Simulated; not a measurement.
## EuLuNi2Si4: single-point calculation (part 1 of 3)

System: EuLuNi2Si4 (16 atoms in the cell).
Method: DFT PBE, scalar-relativistic, plane waves, PAW, spin-polarised.

The structure derives from a Materials Project entry. It belongs to a series of runs on one base structure; here: search for the state of the open shells. Figures and captions count atoms from 1; the log counts them from 0 in places.

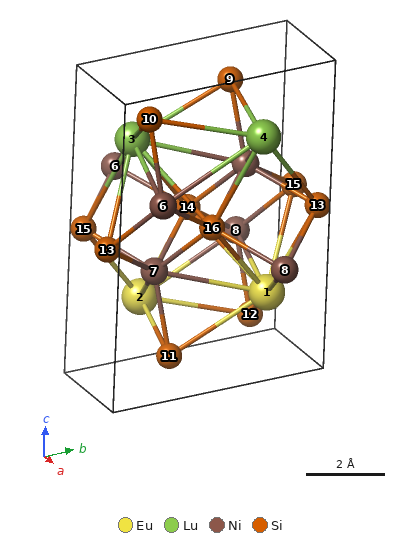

Figure 1. The structure (ball-and-stick view of the cell of the calculation, seen slightly off an axis; atoms are numbered from 1 in the order of the input). An atom can appear more than once, as a periodic image.

### The input
```yaml
crystal:
  lattice:
    - [-4.0268542644, 0.0, 3.9666138844]
    - [-4.0268542644, 0.0, -3.9666138844]
    - [-2.0134271322, -8.270064346, 0.0]
  atoms:
    - { symbol: Eu, position: [0.566674844, 0.8188260217, 0.2170574281], spin: 6.0 }
    - { symbol: Eu, position: [0.0755096645, 0.3295744205, 0.2097821945], spin: 6.0 }
    - { symbol: Lu, position: [0.4303558172, 0.1774316653, 0.7884717306] }
    - { symbol: Lu, position: [0.9290641817, 0.6859235172, 0.7872176293] }
    - { symbol: Ni, position: [0.4703129905, 0.7152774416, 0.6379258456] }
    - { symbol: Ni, position: [0.967282974, 0.2090731094, 0.6372494775] }
    - { symbol: Ni, position: [0.5295035904, 0.2846966876, 0.3574437726] }
    - { symbol: Ni, position: [0.0400572437, 0.7861087509, 0.3555510311] }
    - { symbol: Si, position: [0.3999052182, 0.6432445699, 0.9121038694] }
    - { symbol: Si, position: [0.895853258, 0.1444889589, 0.9177779127] }
    - { symbol: Si, position: [0.6002372624, 0.3550130019, 0.0812950573] }
    - { symbol: Si, position: [0.1032824285, 0.8537820407, 0.081130268] }
    - { symbol: Si, position: [0.7510078618, 1.0015005997, 0.4970870927] }
    - { symbol: Si, position: [0.2513264061, 0.4982730199, 0.4990489551] }
    - { symbol: Si, position: [0.2490696638, 0.0041252397, 0.4997421325] }
    - { symbol: Si, position: [0.7507811289, 0.500252329, 0.4963009021] }
basis:
  ecutwfc: 420
kpoints:
  mp_grid: { grid: [1, 1, 1], shift: [0.0, 0.0, 0.0] }
hamiltonian:
  xc: pbe
scf:
  occupations: { method: gaussian, width: 0.05 }
output:
  forces: true
  stress: true
  eigenvalues: true
  populations: true
  hubbard: { sites: [{ species: Eu, l: f }] }
magnetization:
  spin_polarized: true
```

Machine: 8 threads of Intel Xeon (Granite Rapids), 32 GiB of memory available, shared host.

Launch command:
```bash
dft run input.yaml --threads 8 --pin off --max-ram 14336MiB --backend cpu --events-out ev --progress --plain --runs-dir out
```

### What the program printed
```
Warning: where an SCF of this run starts from atoms to list the orders of its open shells, Eu (sites 0, 1, from 0) starts with 6.32 μB on its 4f shell, in the place of the 6.00 μB that the deck gives it: an open f shell starts with all that it can hold by Hund's first rule. To start from spheres of the given moment, type scf.initial_density.shell_occupations: []
Eu: projections on atomic orbitals take those of the free atom [Kr 4d10] 4f7 5s2 5p6 5d0 6s2, of charge +0.00 (hamiltonian.pseudopotentials.projection_atoms); the dataset's partial waves leave at most 1.0e-3 of an orbital's norm unspanned inside its sphere
Lu: projections on atomic orbitals take those of the free atom [Kr 4d10] 4f14 5s2 5p6 5d1 6s2, of charge +0.00 (hamiltonian.pseudopotentials.projection_atoms); the dataset's partial waves leave at most 5.1e-5 of an orbital's norm unspanned inside its sphere
Engine: dft, x86_64-unknown-linux-gnu
Pseudopotentials: kind: paw
Pseudopotential: Eu, paw, valence charge 17, recommended cutoff 420 eV (normal), Eu.paw
Pseudopotential: Lu, paw, valence charge 25, recommended cutoff 420 eV (normal), Lu.paw
Pseudopotential: Ni, paw, valence charge 18, recommended cutoff 420 eV (normal), Ni.paw
Pseudopotential: Si, paw, valence charge 4, recommended cutoff 420 eV (normal), Si.paw
Functional definition: PBE
  parameter kappa = 0.804
  parameter beta = 0.06672455060314922
  exchange = pbe_x(kappa = kappa, mu = beta*pi^2/3)
  correlation = pbe_c(beta = beta)
Crystal: 16 atoms, lattice volume = 264.195 Å³
Basis set: ecut = 420 eV, 5205 PW (Γ), exchange–correlation on 80×80×120 points (8 copies of the dense FFT grid, shifted against one another)
Bands: 120, of which v1, the nominal top of the filled ones, is band 94 counted from 1 (93 counted from 0)
Symmetry: 1 space group operations
Space group: P1 (ITA 1), of the structure as read, at distance tolerance 6.4e-5 Å
Magnetic group: BNS 1.1 (UNI 1), of the structure as read, at distance tolerance 6.4e-5 Å
k-points: 1
Non-local potential: Eu, projectors of the file, l = 0: 3, l = 1: 2, l = 2: 2, l = 3: 3
Non-local potential: Lu, projectors of the file, l = 0: 3, l = 1: 2, l = 2: 2, l = 3: 3
Non-local potential: Ni, projectors of the file, l = 0: 3, l = 1: 2, l = 2: 3, l = 3: 1
Non-local potential: Si, projectors of the file, l = 0: 2, l = 1: 2, l = 2: 2
PAW form: soft (Blöchl's): semilocal exchange-correlation on the pseudo side does not see the compensation charge
PAW one-centre angular grid: Eu, 590 points (default); XC on 64 Gauss nodes
PAW one-centre angular grid: Lu, 590 points (default); XC on 64 Gauss nodes
PAW one-centre angular grid: Ni, 590 points (default); XC on 64 Gauss nodes
PAW one-centre angular grid: Si, 110 points (default); XC on 64 Gauss nodes
Initial density: superposition of atomic densities (chi_scale 0.1, normalization cell, long waves kept (reshape's long-wave potential 0.29 eV rms))
Starting moments: Σ|m| = 12 μB on 2 of 16 sites
Initial wavefunctions: pseudopotential atomic-orbital guess
Functional: x = pbe(κ = 0.804, μ = 0.2195149727645171), c = pbe(β = 0.06672455060314922)
```

Run time: the PBE single point behind this (16 atoms in its input) took 4.3 s (wall time) on 8 threads of Intel Xeon 6975P-C (Granite Rapids). The machine was shared with other jobs. The program was a development build.
